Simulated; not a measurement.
Mo

The calculation's input:

```
crystal:
  lattice:
    - [-1.56472864243, 1.56472864243, 1.56472864243]
    - [1.56472864243, -1.56472864243, 1.56472864243]
    - [1.56472864243, 1.56472864243, -1.56472864243]
  atoms:
    - { symbol: Mo, position: [0.0, 0.0, 0.0] }
kpoints:
  mp_grid: { grid: [22, 22, 22] }
scf:
  occupations: { method: fermi_dirac, width: 0.05 }
hamiltonian:
  xc: pbesol
  pseudopotentials: { kind: paw }
relax:
  f_tol: 0.002
  max_steps: 80
  cell: { p_target: 10 }
output:
  forces: true
  stress: true
  write_density: true
  write_potential: true
  elf: true
  volumetric_format: npy
```

Launched as:

```sh
dft run input.yaml --threads 1 --pin off --max-ram 2048MiB --backend cpu --events-out ev --progress --plain --runs-dir out
```

Below, planes, directions and counts refer to the conventional cell (a = 3.09 Å, b = 3.09 Å, c = 3.09 Å, α = 90.00°, β = 90.00°, γ = 90.00°).

The fields are those of the run's last geometry, not of the input's.

Space group Im-3m; computed pressure about 10 GPa in this cell; computed without spin polarisation.

The calculation used DFT, PBEsol, PAW with the program's default frozen-core files, scalar-relativistic; relaxation of cell and atoms.

### What will maps of the valence pseudo-density and electron localisation function show?

Mo–Mo (2.68 Å): ρ at the midpoint is about 0.4 e/Å³; the ELF is about 0.30 at the midpoint; no shared electron pair shows on this line.

### Does the calculation make it a metal, or give it a gap?

It is gapless in this calculation (a metal or semimetal).

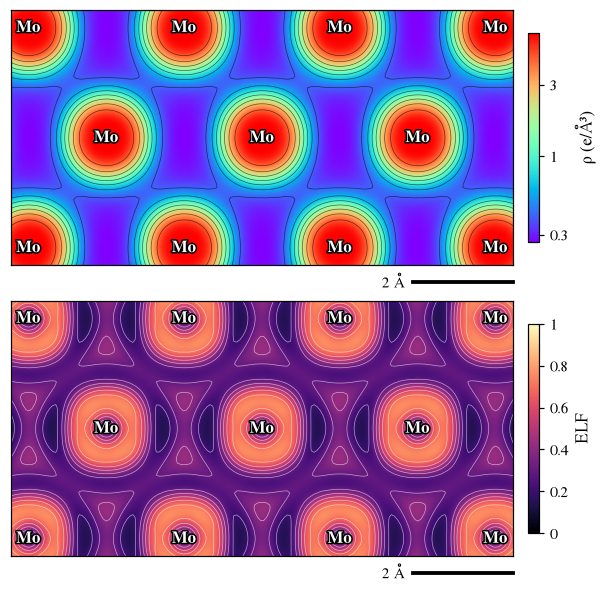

Computed valence pseudo-density and electron localisation function on the (110) plane of the conventional cell, in this order. 

Core electrons are frozen (PAW), and the valence fields are smoothed inside the atomic spheres.

Time and hardware: the PBEsol relaxation behind this took 16 s (wall time) on one thread of Arm Neoverse V1, with a peak memory of 0.35 GiB. The host was shared, so the time is rough. The program was a development build.
